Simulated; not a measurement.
## Single-point calculation of SrBi₃

SrBi₃ (Pm-3m, 4 atoms in the cell), computed with DFT, PBE, plane waves, PAW, no spin polarisation.

The structure derives from a Materials Project entry. Figures and captions count atoms from 1; the log counts them from 0 in places.

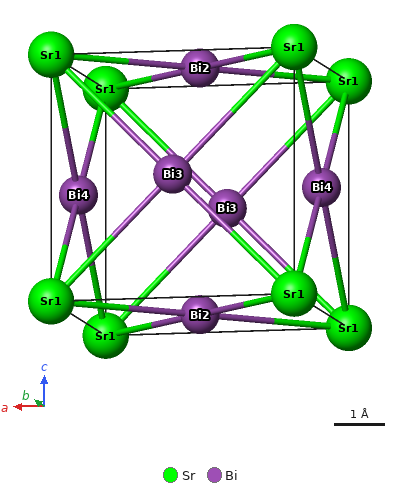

The structure as given in the input (ball-and-stick view of the cell of the calculation, seen at an oblique angle; atoms are numbered from 1 in the order of the input).

The input
```yaml
crystal:
  lattice:
    - [5.0752859799, 0.0, 0.0]
    - [0.0, 5.0752859799, 0.0]
    - [0.0, 0.0, 5.0752859799]
  atoms:
    - { symbol: Sr, position: [0.0, 0.0, 0.0] }
    - { symbol: Bi, position: [0.5, 0.5, 0.0] }
    - { symbol: Bi, position: [0.5, 0.0, 0.5] }
    - { symbol: Bi, position: [0.0, 0.5, 0.5] }
basis:
  ecutwfc: 420
kpoints:
  mp_grid: { grid: [4, 4, 4] }
  band_path:
    path:
      - [[0.0, 0.0, 0.0], [0.0, 0.5, 0.0], [0.5, 0.5, 0.0], [0.0, 0.0, 0.0], [0.5, 0.5, 0.5], [0.0, 0.5, 0.0]]
      - [[0.5, 0.5, 0.5], [0.5, 0.5, 0.0]]
    npoints: 14
hamiltonian:
  xc: pbe
scf:
  occupations: { method: fermi_dirac, width: 0.15 }
  n_extra_bands: 10
output:
  forces: true
  stress: true
  eigenvalues: true
  populations: true
  dos: { projected: true, de: 0.02, nscf_kmesh: { grid: [6, 6, 6] } }
  bader: true
  write_density: true
  write_potential: true
  elf: true
  volumetric_format: npy
```

Run on 1 thread of Intel Xeon (Sapphire Rapids), 64 GiB of memory available, shared host.

Command:
```bash
dft run input.yaml --threads 1 --pin off --max-ram 2560MiB --backend cpu --events-out ev --progress --plain --runs-dir out
```

What the program printed
```
scf.n_extra_bands = 10 over 28 filled bands (N_el = 55.0): the run solves 38 bands
Engine: dft, x86_64-unknown-linux-gnu
Pseudopotentials: kind: paw
Pseudopotential: Sr, paw, valence charge 10, recommended cutoff 420 eV (normal), Sr.paw
Pseudopotential: Bi, paw, valence charge 15, recommended cutoff 420 eV (normal), Bi.paw
Functional definition: PBE
  parameter kappa = 0.804
  parameter beta = 0.06672455060314922
  exchange = pbe_x(kappa = kappa, mu = beta*pi^2/3)
  correlation = pbe_c(beta = beta)
Crystal: 4 atoms, lattice volume = 130.732 Å³
Basis set: ecut = 420 eV, 2517 PW (Γ), exchange–correlation on 72×72×72 points (8 copies of the dense FFT grid, shifted against one another)
Bands: 38, of which v1, the nominal top of the filled ones, is band 28 counted from 1 (27 counted from 0)
Symmetry: 48 space group operations
Space group: Pm-3m (ITA 221), of the structure as read, at distance tolerance 5.1e-5 Å
k-points: 10 of 64
Non-local potential: Sr, projectors of the file, l = 0: 3, l = 1: 2, l = 2: 2
Non-local potential: Bi, projectors of the file, l = 0: 2, l = 1: 2, l = 2: 2, l = 3: 2
PAW form: soft (Blöchl's): semilocal exchange-correlation on the pseudo side does not see the compensation charge
PAW one-centre angular grid: Sr, 110 points (default); XC on 64 Gauss nodes
PAW one-centre angular grid: Bi, 590 points (default); XC on 64 Gauss nodes
Initial density: superposition of atomic densities (neutral atoms: chi_scale 0, normalization atom), corrected by the library's trained network
Initial wavefunctions: pseudopotential atomic-orbital guess
Functional: x = pbe(κ = 0.804, μ = 0.2195149727645171), c = pbe(β = 0.06672455060314922)
SCF iter   1: F=—  HF=-40735.832322 eV  |F-HF|=—  |Δ(HF+E_count)|=         —  Δρ=1.62e-3  dr2=7.94e-3  ethr=1.77e-3  ⟨swp⟩=11.4  Hψ=2122  notcnv=0
preconditioner: auto → Kerker (q_TF=auto, 2.362 Å⁻¹)  [metal: Δε(μ)=0.344 eV  Ē_g=20.193 eV  σ=0.150 eV  W_gap=0.47  n_scr=26 (ndim 8)  ℏωp=23.6 eV  f_vac=0.000  D(μ)=1.40/eV (n_scr^D=6)]
SCF iter   2: F=—  HF=-40735.832388 eV  |F-HF|=—  |Δ(HF+E_count)|=   6.61e-5  Δρ=9.90e-4  dr2=2.53e-3  ethr=1.44e-5  ⟨swp⟩=2.2  Hψ=712  notcnv=0
SCF iter   3: F=—  HF=-40735.832130 eV  |F-HF|=—  |Δ(HF+E_count)|=   2.58e-4  Δρ=4.07e-4  dr2=5.16e-4  ethr=4.60e-6  ⟨swp⟩=2.2  Hψ=482  notcnv=0
SCF iter   4: F=—  HF=-40735.832012 eV  |F-HF|=—  |Δ(HF+E_count)|=   1.18e-4  Δρ=1.73e-4  dr2=8.22e-5  ethr=9.38e-7  ⟨swp⟩=2.1  Hψ=451  notcnv=0
SCF iter   5: F=—  HF=-40735.831910 eV  |F-HF|=—  |Δ(HF+E_count)|=   1.02e-4  Δρ=8.84e-5  dr2=2.42e-5  ethr=1.49e-7  ⟨swp⟩=1.0  Hψ=378  notcnv=0
SCF iter   6: F=—  HF=-40735.831905 eV  |F-HF|=—  |Δ(HF+E_count)|=   4.83e-6  Δρ=2.68e-5  dr2=3.65e-6  ethr=4.41e-8  ⟨swp⟩=2.1  Hψ=471  notcnv=0
SCF iter   7: F=—  HF=-40735.831904 eV  |F-HF|=—  |Δ(HF+E_count)|=   9.79e-7  Δρ=1.21e-5  dr2=6.34e-7  ethr=6.63e-9  ⟨swp⟩=1.9  Hψ=415  notcnv=0
SCF iter   8: F=—  HF=-40735.831904 eV  |F-HF|=—  |Δ(HF+E_count)|=   1.92e-7  Δρ=5.00e-6  dr2=1.10e-7  ethr=1.15e-9  ⟨swp⟩=2.0  Hψ=439  notcnv=0
SCF iter   9: F=-40735.831904 eV  HF=-40735.831904 eV  |F-HF|=9.53e-9  |Δ(HF+E_count)|=   3.73e-8  Δρ=1.71e-6  dr2=1.08e-8  ethr=1.82e-10  ⟨swp⟩=11.1  Hψ=2437  notcnv=0
SCF 1 converged in 9 iterations: F = -40735.831904 eV  dr2 = 1.08e-8
  greatest PAW one-centre occupation: 0.988 electrons in one spin orbital (limit 2), on the Bi atom at site 1 (counted from 0), in its partial waves of l = 2
NSCF: frozen V_eff on 86 k-points
NSCF: frozen V_eff on 20 k-points
SCF converged after 9 iterations
Free energy (F): -40735.831904 eV
Harris-Foulkes:  -40735.831904 eV  (|F-HF|=9.53e-9)
Internal energy: -40735.719131 eV  (E = F + TS)
E sigma→0 (E₀):  -40735.775518 eV
Entropy (-TS):   -0.112773 eV (-28.193 meV/atom)
Fermi energy:    10.450851 eV
--- Per-component energies (eV) ---
  E_band       = -367.754521
  E_kinetic    = 1152.267653
  E_local      = -5048.711675  (includes V_loc(G=0)·N_el)
  E_nonlocal   = 1879.084815
  E_hartree    = 1571.595734
  E_xc         = -627.399186
  E_vxc        = -595.229081  (∫ρ·V_xc dr)
  E_paw        = -34683.851166  (= ΣΔE_a)
  E_vpaw       = -898.353372  (= ΣTr[D̂ρ^β])
  E_aug_tail   = -0.001301  (compensation charges beyond the density's cutoff)
  E_ewald      = -4978.704005
  E_smearing   = -0.112773  (= −TS)
  E_closure    = 0.000000  (closes the sum)
  Σ components = -40735.831904   (vs F -40735.831904, Δ=0.00e0)
--- Forces (eV/Å), atoms counted from 1 ---
  atom   1  Sr    -0.00000000    -0.00000000    -0.00000000
  atom   2  Bi     0.00000000     0.00000000    -0.00000000
  atom   3  Bi     0.00000000    -0.00000000     0.00000000
  atom   4  Bi     0.00000000    -0.00000000     0.00000000
  max |Σ_I F_I| component: 2.58e-28 eV/Å
--- Stress (GPa, compression-positive) ---
       -0.000049      -0.000000       0.000000
        0.000000      -0.000049      -0.000000
        0.000000       0.000000      -0.000049
  P = ⅓ Tr σ = -0.0000 GPa (-0.000 kbar)
--- Band table (eV; the first three rows and the last of 10) ---
  k-point 0: bands = ["-25.1977", "-12.2765", "-12.2716", "-12.2716", "-12.2716", "-12.1767", "-12.1767", "-12.1603", "-12.1603", "-12.1424", "-12.1424", "-12.1424", "-12.0949", "-12.0949", "-12.0949", "-12.0630", "-7.2438", "-7.2438", "-7.2438", "-1.9535", "1.0381", "1.0381", "7.2227", "7.2227", "7.2227", "10.9436", "10.9436", "10.9436", "11.9916", "12.6006", "12.6006", "13.2664", "13.2664", "13.2664", "13.2787", "13.2787", "13.2787", "16.5284"]
  k-point 1: bands = ["-25.1974", "-12.2695", "-12.2639", "-12.2470", "-12.2470", "-12.1883", "-12.1757", "-12.1597", "-12.1482", "-12.1447", "-12.1447", "-12.1445", "-12.1205", "-12.1205", "-12.0949", "-12.0748", "-7.2655", "-7.2380", "-7.2380", "-1.6418", "0.4809", "1.0871", "7.4443", "7.4443", "7.7324", "9.6134", "10.1605", "10.1605", "11.4177", "12.6878", "12.6878", "13.1308", "13.2862", "13.3698", "14.6636", "14.6636", "14.7001", "17.5176"]
  k-point 2: bands = ["-25.1971", "-12.2673", "-12.2447", "-12.2069", "-12.1903", "-12.1903", "-12.1829", "-12.1829", "-12.1751", "-12.1588", "-12.1467", "-12.1423", "-12.1423", "-12.1283", "-12.0949", "-12.0940", "-7.2868", "-7.2321", "-7.2321", "-1.0537", "-0.3241", "1.1382", "7.7455", "7.7455", "8.5927", "8.9190", "9.5432", "9.5432", "10.0035", "12.2372", "12.2372", "13.4895", "14.0011", "14.7908", "16.4911", "16.5125", "16.5125", "16.8706"]
  k-point 9: bands = ["-25.1963", "-12.2389", "-12.2389", "-12.2389", "-12.2049", "-12.2049", "-12.2049", "-12.1858", "-12.1726", "-12.1726", "-12.1726", "-12.1273", "-12.1273", "-12.0814", "-12.0814", "-12.0814", "-7.2647", "-7.2647", "-7.2647", "0.0157", "0.0157", "0.0157", "5.6541", "6.9355", "6.9355", "6.9355", "11.8987", "13.7872", "13.7872", "13.7872", "13.8617", "13.8617", "14.3870", "14.3870", "14.3870", "14.6471", "14.6471", "18.9538"]
--- Löwdin populations: 4 sites ---
  site symbol       q [e]
     0     Sr      8.3793
     1     Bi     15.4042
     2     Bi     15.4042
     3     Bi     15.4042
  spilling = 0.007418 (of n_electrons = 55.000000)
--- Bader charges: 4 sites ---
  site symbol  charge [e]  shift [e]
     0     Sr      1.2879     0.0000
     1     Bi     -0.4293     0.0000
     2     Bi     -0.4293     0.0000
     3     Bi     -0.4293     0.0000
  estimated error of the sums over rays = 1.2e-4 e
```

Results in brief

| quantity | value |
| --- | --- |
| outcome | converged |
| space group (tolerance 0.01 Å) | Pm-3m (221) |
| electrons treated | 55 |
| free energy | −40735.8319 eV |
| Fermi energy | 10.451 eV |
| gap on the k-point mesh | none (metallic) |
| pressure | 0.00 GPa |
| largest force (length of the vector) | under 0.001 eV/Å |
| wall time | 22 s |
| peak memory | 0.53 GiB |

Remarks

These settings are looser than, or depart from, a standard set-up, so the numbers are not reference values for this system. Results for this metal are sensitive to the k-point mesh. Spin–orbit coupling is left out, which matters for Bi.
